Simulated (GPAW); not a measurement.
**Energy-loss spectra of GaSb at finite momentum**

What would EELS show for GaSb at finite q? The cell comes from an older database entry, whose edges can differ from later determinations, mostly by under a per cent.

Method: DFT, PBE, plane-wave PAW (GPAW data sets), scalar-relativistic, RPA, finite momentum transfer, in GPAW 26.7.0.

The database entry behind the starting cell differs from later determinations by our own check (about 0.4 % long), so it need not match the best structure at ambient conditions.

## (1) The structure

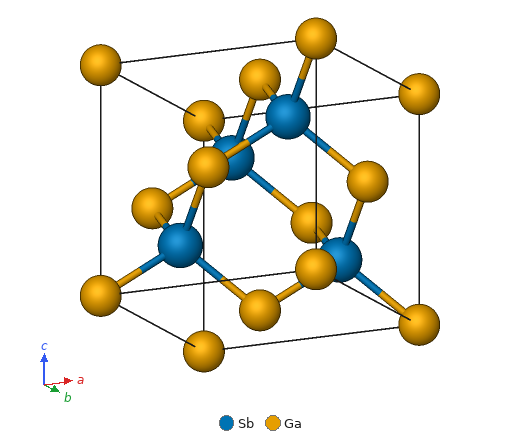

The cell as given, from a free direction (antimony blue, gallium orange). This picture shows the conventional cell, with its axes. Bonds to atoms that aren't drawn are left out. Some periodic images of atoms are drawn too.

## (2) Ground state

First the ground state: is it a metal or has it a gap?

This step: DFT, PBE, plane-wave PAW (GPAW data sets), scalar-relativistic, ground state (GPAW 26.7.0).

gs.py

```python
from ase import Atoms
from ase.dft.bandgap import bandgap
from gpaw import GPAW, PW, FermiDirac

atoms = Atoms(['Sb', 'Ga'],
              cell=[[0.000000000000, 3.059000000000, 3.059000000000],
                    [3.059000000000, 0.000000000000, 3.059000000000],
                    [3.059000000000, 3.059000000000, 0.000000000000]],
              scaled_positions=[[0.750000000000, 0.750000000000, 0.750000000000],
                                [0.000000000000, 0.000000000000, 0.000000000000]],
              pbc=[True, True, True])
atoms.calc = GPAW(mode=PW(450), xc='PBE', kpts={'size': (6, 6, 6), 'gamma': True},
                  occupations=FermiDirac(0.05), maxiter=150, txt='gs.txt')
print('energy (eV)', atoms.get_potential_energy())
print('Fermi level (eV)', atoms.calc.get_fermi_level())
print('valence electrons', atoms.calc.get_number_of_electrons())
print('gap (eV)', bandgap(atoms.calc, output=None)[0])
print('direct gap (eV)', bandgap(atoms.calc, direct=True, output=None)[0])
atoms.calc.write('gs.gpw')
```

The run is started by

```console
> OMP_NUM_THREADS=1 python gs.py
```

Numbers of over 12 decimals in the logs are rounded to 6 here.

The program printed:

```text
__  _  _
 | _ |_)|_||  |
 |__||  | ||/\| - 26.7.0

Versions:
  Python: 3.12.14
  ASE:    3.29.0
  Numpy:  2.5.5
  Scipy:  1.18.1
  Libxc:  7.0.0

Input parameters:
  mode=PW(ecut=450.000000),
  kpts=MonkhorstPack(size=(6, 6, 6), gamma=True),
  maxiter=150,
  occupations=Occupations(name='fermi-dirac', width=0.05, fixmagmom=False),
  xc=XC(name='PBE')

Diagonalizing LCAO Hamiltonian
Converting LCAO to pw mode

[...]
|          1 |       -23.849 |     2.000 |
|          2 |       -23.849 |     2.000 |
[...]
|         11 |         7.701 |     0.000 |
|         12 |         7.701 |     0.000 |

Gap: 0.089 eV
Transition (v -> c):
  (s=0, k=0, n=8, [0.00, 0.00, 0.00]) -> (s=0, k=0, n=9, [0.00, 0.00, 0.00])
No difference between direct/indirect transitions

--- standard output ---
energy (eV) -7.579275
Fermi level (eV) 4.970558
valence electrons 18.0
gap (eV) 0.088631
direct gap (eV) 0.088631
[key lines of the parts left out:]
Converged in 9 steps
Free energy:      -7.579748
dipole moment: (-11.037034, -11.037034, -11.037034)  # |e|*Ang
```

Run time: 4.1 s. Hardware: 1 thread of AMD EPYC 9R45, shared host; peak memory 0.15 GiB.

Numbers from this step:

* energy: -7.579 eV
* Fermi energy: 4.971 eV
* electrons: 18

The gap, 0.09 eV, is so small that the occupations stay smeared.

## (3) Bands for the response

At the fixed density, many empty bands are solved on the mesh of the response, since the spectrum sums over them.

This step: DFT, PBE, plane-wave PAW (GPAW data sets), scalar-relativistic, bands at fixed density (GPAW 26.7.0).

nscf.py

```python
from ase.dft.bandgap import bandgap
from gpaw import GPAW, FermiDirac

calc = GPAW('gs.gpw').fixed_density(kpts={'size': (12, 12, 12), 'gamma': True}, nbands=44, convergence={'bands': 38},
                                    occupations=FermiDirac(0.05), txt='nscf.txt')
print('gap (eV)', bandgap(calc, output=None)[0])
print('direct gap (eV)', bandgap(calc, direct=True, output=None)[0])
print('top band over the Fermi level (eV)', min(calc.get_eigenvalues(kpt=k)[37] for k in range(len(calc.get_ibz_k_points()))) - calc.get_fermi_level())
calc.write('full.gpw', mode='all')
```

The run is started by

```console
> OMP_NUM_THREADS=1 python nscf.py
```

The program printed:

```text
Diagonalizing LCAO Hamiltonian
Converting LCAO to pw mode
convergence criteria:
- Maximum integral of absolute [eigenst]ate change: 4e-08 eV^2 / valence electron
maximum number of iterations: 150

SCF iterations
|iter     |      energy | eigst |  dens |
|iter:   1||             | +3.64 |       |
|iter:   2||             | +2.27 |       |
|iter:   3||             | +1.37 |       |
[...]
|iter:  14||             | -6.63 |       |
|iter:  15||             | -7.20 |       |
|iter:  16||             | -7.64c|       |
SCF steps: 16
  __  _  _
 | _ |_)|_||  |
 |__||  | ||/\| - 26.7.0

Versions:
  Python: 3.12.14
  ASE:    3.29.0
  Numpy:  2.5.5
  Scipy:  1.18.1
  Libxc:  7.0.0

Input parameters:
  mode=PW(ecut=450.000000),
  convergence={'bands': 38},
  gpts=array([24, 24, 24]),
  kpts=MonkhorstPack(size=(12, 12, 12), gamma=True),
  maxiter=150,
  nbands=44,
  occupations=Occupations(name='fermi-dirac', width=0.05, fixmagmom=False),
  parallel={},
  xc=XC(name='PBE')

--- standard output ---
gap (eV) 0.088631
direct gap (eV) 0.088631
top band over the Fermi level (eV) 28.272496
```

The job ended after 53 s (1 thread; peak memory 0.23 GiB).

## (4) Loss at finite momentum

At finite momentum transfer the loss function −Im 1/ε shows plasmons and single-particle transitions.

This step: DFT, PBE, plane-wave PAW (GPAW data sets), scalar-relativistic, RPA, finite momentum transfer (GPAW 26.7.0).

eels.py

```python
import numpy as np
from gpaw.response.df import DielectricFunction

df = DielectricFunction('full.gpw', frequencies={'type': 'nonlinear', 'domega0': 0.03, 'omega2': 8},
                        ecut=50,
                        eta=0.2,
                        nbands=38,
                        txt='df.txt')
for i, q_c in enumerate([[0.0000000000, 0.0833333333, 0.0000000000], [0.0000000000, 0.1666666667, 0.0000000000], [0.0000000000, 0.3333333333, 0.0000000000], [0.0000000000, 0.5000000000, 0.0000000000]]):
    df.get_eels_spectrum(xc='RPA', q_c=np.array(q_c), filename=f'eels_{i}.csv')
```

The run is started by

```console
> OMP_NUM_THREADS=1 python eels.py
```

The program printed:

```text
Using integrator: PointIntegrator
NonLinearFrequencyDescriptor(from 0.000 to 60.499 eV, 489 points)
Nonperiodic BCs:  [False False False]
Using integrator: PointIntegrator
NonLinearFrequencyDescriptor(from 0.000 to 60.499 eV, 489 points)
Nonperiodic BCs:  [False False False]
Using integrator: PointIntegrator

Calculating chi0 body with:
    Ground state adapter containing:
    Number of spins: 1
    Number of kpoints: 1728
    Number of irreducible kpoints: 72
    Number of completely occupied states: 6
    Number of partially occupied states: 10

    Linear response parametrization:
    q_c: [0.0, 0.0833333333, 0.0]
    Number of frequency points: 489
    Planewave cutoff: 50.0
    Number of bands: 38
    Number of planewaves: 58
    Broadening (eta): 0.2

Integrating chi0 body.

Symmetries of q_c:
    Direct symmetries (Uq -> q): 6
    Indirect symmetries (TUq -> q): 0
In total 6 allowed symmetries.

364 groups of equivalent kpoints. 78.935185% reduction.

Integral kind: spectral function
```

Elapsed: 54 s, on 1 thread; peak memory 0.31 GiB.

Read-outs, printed or worked out from the files:

```
centre of weight of the strongest loss peak in the window : 14.94 eV
```

The loss function −Im 1/ε(q,E) has structure finer than the step of the table below, so its rows give means over 2.5 eV, whole bins alone (the curve runs from 0 to 28.2 eV). Peaks (eV: height): q = 0.15 Å⁻¹ 14.68: 3.27; q = 0.30 Å⁻¹ 15.15: 3.29; q = 0.59 Å⁻¹ 15.93: 2.70; q = 0.89 Å⁻¹ 18.85: 1.91.

The momentum lies along (0.58, -0.58, 0.58); shown as far as the bands summed reach, 28 eV; sum at mesh points, not converged in k. Loss function −Im 1/ε(q,E) against energy loss; means over each step:

| energy loss (eV) | q = 0.15 Å⁻¹ | q = 0.30 Å⁻¹ | q = 0.59 Å⁻¹ | q = 0.89 Å⁻¹ |
| --- | --- | --- | --- | --- |
| 2.5 | 0.0392 | 0.0310 | 0.0196 | 0.0165 |
| 5.0 | 0.0923 | 0.0902 | 0.0840 | 0.0828 |
| 7.5 | 0.222 | 0.219 | 0.175 | 0.147 |
| 10.0 | 0.475 | 0.439 | 0.367 | 0.267 |
| 12.5 | 1.50 | 1.29 | 0.781 | 0.490 |
| 15.0 | 3.04 | 2.97 | 2.16 | 1.13 |
| 17.5 | 1.40 | 1.50 | 1.99 | 1.61 |
| 20.0 | 0.457 | 0.520 | 0.815 | 1.56 |
| 22.5 | 0.219 | 0.238 | 0.337 | 0.578 |
| 25.0 | 0.119 | 0.123 | 0.138 | 0.213 |

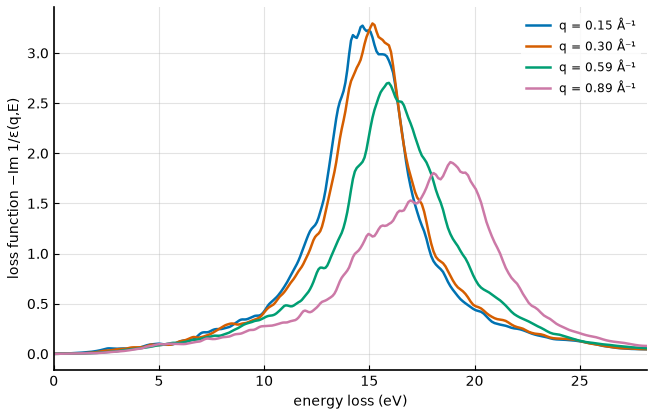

Loss function −Im 1/ε(q,E) against energy loss.

## (5) Results

```json
{
  "centre of weight of the strongest loss peak in the window (loss at finite momentum, q = 0.15 per Å)": "14.9 eV"
}
```

**Reading.** At q = 0.15 Å⁻¹ the loss function has distinct maxima near 14.7 eV. Heights and fine structure depend on the k-mesh and the broadening typed. Spin-orbit coupling is left out although heavy atoms are present. The window ends at 28 eV, and stronger loss can lie above it. 

[Machine, clock and banner lines and Python warnings are left out of the logs.]

[Logs are printed without paths, hosts, clocks, repeated set-up lines and the standing remarks that a program may print on its own settings, such as how far it seeks lower states.]

[Hosts, paths, dates, database ids (printed as entryN), source tags and the programs' standing remarks are cut or masked in the printed files.]
